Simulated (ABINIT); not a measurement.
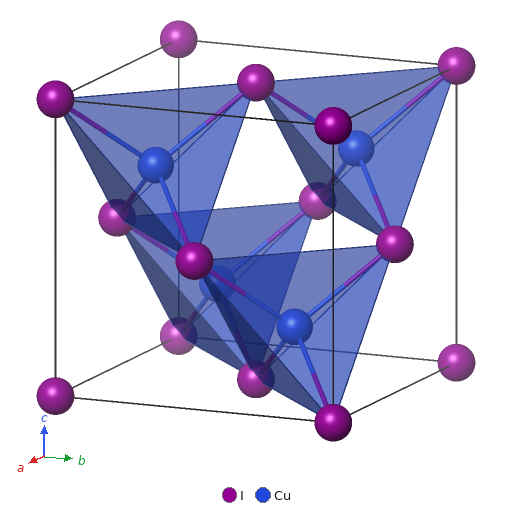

System: CuI, space group F-43m (No. 216). The picture shows the conventional cell.

Input file:
```
ndtset 7
getwfk -1
scalecart1 3*0.9795861087
scalecart2 3*0.9864848297
scalecart3 3*0.9932883884
scalecart4 3*1.0000000000
scalecart5 3*1.0066227096
scalecart6 3*1.0131594038
scalecart7 3*1.0196128224

pp_dirpath "./"
pseudos "I.GGA_PBE-JTH.xml, Cu.GGA_PBE-JTH.xml"

acell 4.2871884143 4.2871884143 4.2871884143 Angstrom
rprim
     0.0000000000     0.7071067812     0.7071067812
     0.7071067812     0.0000000000     0.7071067812
     0.7071067812     0.7071067812     0.0000000000
ntypat 2
znucl 53 29
natom 2
typat 1 2
xred
     0.0000000000     0.0000000000     0.0000000000
     0.7500000000     0.7500000000     0.7500000000

ecut 544.227725 eV
pawecutdg 40.0

kptopt 1
ngkpt 8 8 8
nshiftk 1
shiftk 0.0 0.0 0.0

ixc 14
vdw_xc 6

nband 17
occopt 3
tsmear 0.05 eV

nstep 100
tolvrs 1.0e-9

iomode 3
prtwf 1
prtden 0
prteig 0
prtebands 0
```

Run as:
```bash
abinit run.abi > log 2>&1
```

Calculation (ABINIT 10.8.3): plane-wave DFT, no spin polarisation; energies at scaled volumes of the given cell, shape and fractions fixed, counted from the fit's minimum, third-order Birch-Murnaghan fit. Level: revPBE with D3.

k mesh 8×8×8; occupations Fermi–Dirac; smearing width 0.05 eV; potentials JTH PAW PBE v2.0; wave cutoff 544.2 eV; program settings ecut fine grid 1088.46 eV.

Describe the result: the energy against volume. The volume takes the values 26.19, 26.75, 27.30, 27.86, 28.42, 28.97, 29.53 Å³/atom.

A third-order Birch–Murnaghan fit gives V0 = 26.65 Å³/atom, B0 = 48.6 GPa and B′ = 4.7. The energy is 1.26 meV/atom at volume 26.19 Å³/atom and 38.75 meV/atom at 29.53 Å³/atom; the lowest computed point is at volume 26.75 Å³/atom (0.07 meV/atom).

```tsv
volume (Å³/atom)	energy (meV/atom)
26.19	1.26
26.75	0.07
27.30	2.31
27.86	7.61
28.42	15.57
28.97	26.28
29.53	38.75
```

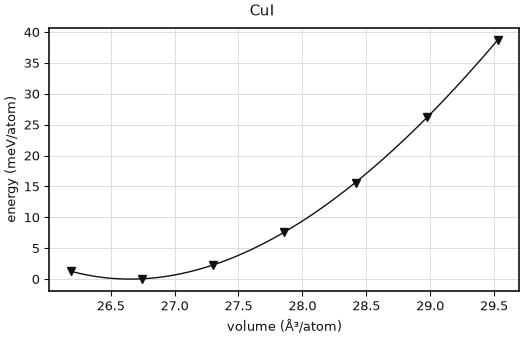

Caveats: pressures at fixed basis lie under the slope of the energies; the cutoff is too low for a sound stress, which is left out.

The revPBE+D3 equation of state behind this (2 atoms in its input) took 3.3 min on one thread of Arm Neoverse V1. The host was shared with other jobs.
